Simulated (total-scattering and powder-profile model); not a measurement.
# What X-rays and neutrons weigh differently in SrBiClO₂

SrBiClO₂ in the orthorhombic space group Cmcm, a = 5.793 Å, b = 12.718 Å and c = 5.681 Å (computed by DFT). Both functions were computed from this structure, cut at Q = 27 Å⁻¹.

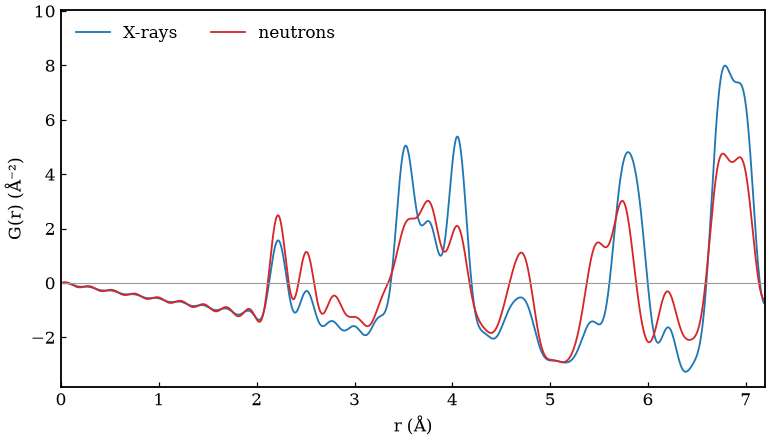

Every pair of atoms contributes at the same distance to both curves, but not with the same weight, since it counts by the product of what both atoms scatter. Bi–Bi pairs, nearest at 3.50 Å, have a weight of 7.26 with X-rays and 1.35 with neutrons (1 would be a pair of average scatterers). X-rays weigh atoms by their electrons (Bi 83, Sr 38, Cl 17 and O 8), neutrons by nuclear scattering lengths (Bi 8.5 fm, Sr 7.0 fm, Cl 9.6 fm and O 5.8 fm). The structure is taken as given: this run doesn't tell whether it is the form that the compound takes at room conditions.
